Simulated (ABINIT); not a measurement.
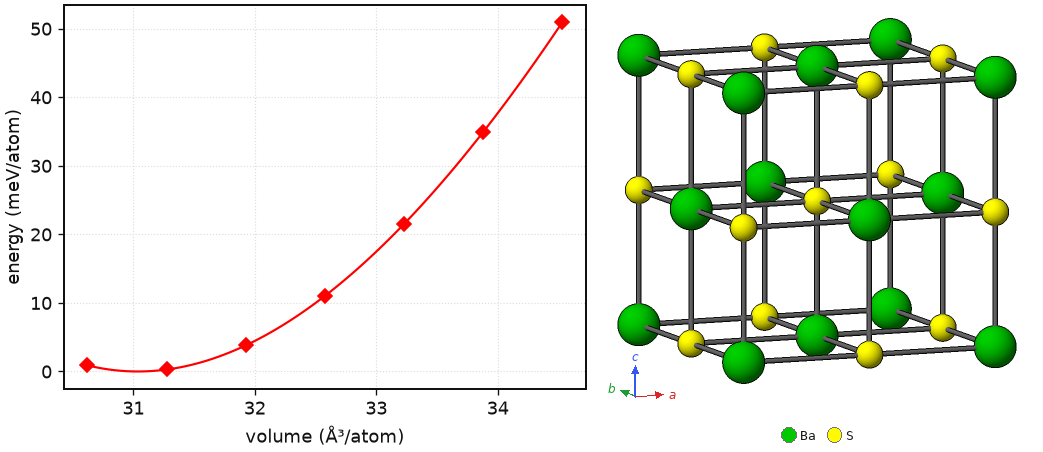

Plotted: energy against volume for BaS, space group Fm-3m (No. 225). The conventional cell is drawn beside the plot.

Structure:
```
Ba S
1.0
     0.00000    3.19375    3.19375
     3.19375    0.00000    3.19375
     3.19375    3.19375    0.00000
Ba S
1 1
Cartesian
  0.0000 0.0000 0.0000
  3.1938 3.1938 3.1938
```

How it was computed, with ABINIT 10.8.3: plane-wave DFT, no spin polarisation; energies at scaled volumes of the given cell, shape and fractions fixed, counted from the fit's minimum, third-order Birch-Murnaghan fit. Level: LDA.

```csv
setting,value
k mesh,7×7×7
occupations,Fermi–Dirac
smearing width,0.05 eV
potentials,PseudoDojo NC SR LDA v0.4 stringent
wave cutoff,734.7 eV
```

From this curve and the settings, what does the calculation give for the pressure at the same points?

The pressure falls from 0.69 GPa at volume 30.62 Å³/atom to −4.23 GPa at 34.53 Å³/atom, and changes sign near 31.04 Å³/atom.

```
volume (Å³/atom)  pressure (GPa)
           30.62            0.69
           31.27           -0.38
           31.92           -1.34
           32.58           -2.20
           33.23           -2.96
           33.88           -3.63
           34.53           -4.23
```

Caveats: pressures at fixed basis lie under the slope of the energies.

Timing: the LDA equation of state behind this (2 atoms in its input) took 1.9 min of wall time on one thread of Arm Neoverse V2. Launch command: `abinit run.abi > log 2>&1`. The host was shared with other jobs, which can slow a run.
